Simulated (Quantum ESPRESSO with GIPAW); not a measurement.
# Calculated ²⁹Si NMR of SiO₂

SiO₂, tetragonal, space group P4̄m2 (No. 115). GIPAW with PBEsol, as programmed for Quantum ESPRESSO, gave the shielding tensors, after the atoms had been relaxed in the given cell. The axis gives shifts against the most shielded site, Si(2), without a reference compound. The spectrum is drawn from the tensors for spinning at 10 kHz in 11.7 T, with lines 0.80 ppm wide; couplings between nuclei are left out.

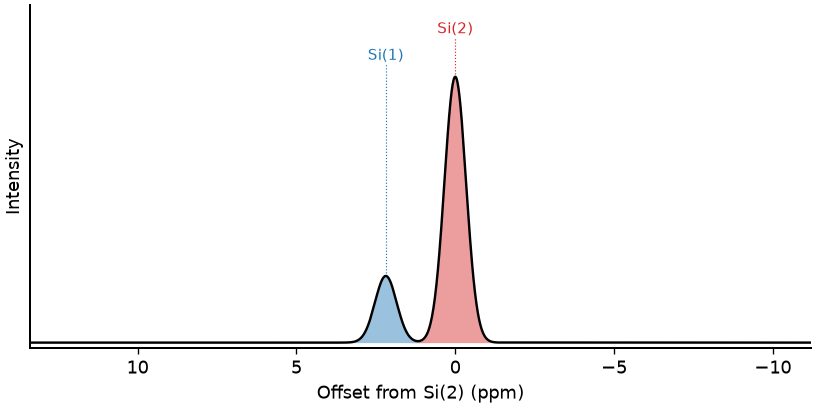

```
 site                                      neighbours  atoms in the computed cell  offset (ppm)
Si(1)          four O at 1.62 Å, all of them bridging                           1           2.2
Si(2)  four O at 1.59 to 1.63 Å, all of them bridging                           4           0.0
```

The areas stand as 1 : 4, as the numbers of atoms on the sites do. Si(2) is the most shielded site and therefore stands farthest to the right. SiO₂ normally takes another structure (P3₁21).

Measured cost of this study's runs, whether or not they are used above (PBEsol, SiO2, 15 atoms, k-mesh 2×2×2, cutoff 55 Ry), all on 4 MPI ranks of Arm Neoverse V1, shared host:

| program | run | wall time |
| --- | --- | --- |
| Quantum ESPRESSO's pw.x | SCF | 67 s |
| Quantum ESPRESSO's gipaw.x | NMR shieldings | 2 min |

Each time is that of one step. Some steps read the files of earlier runs, which need not all be listed here.

[This study's Quantum ESPRESSO runs used a patched development version (8.0dev).]
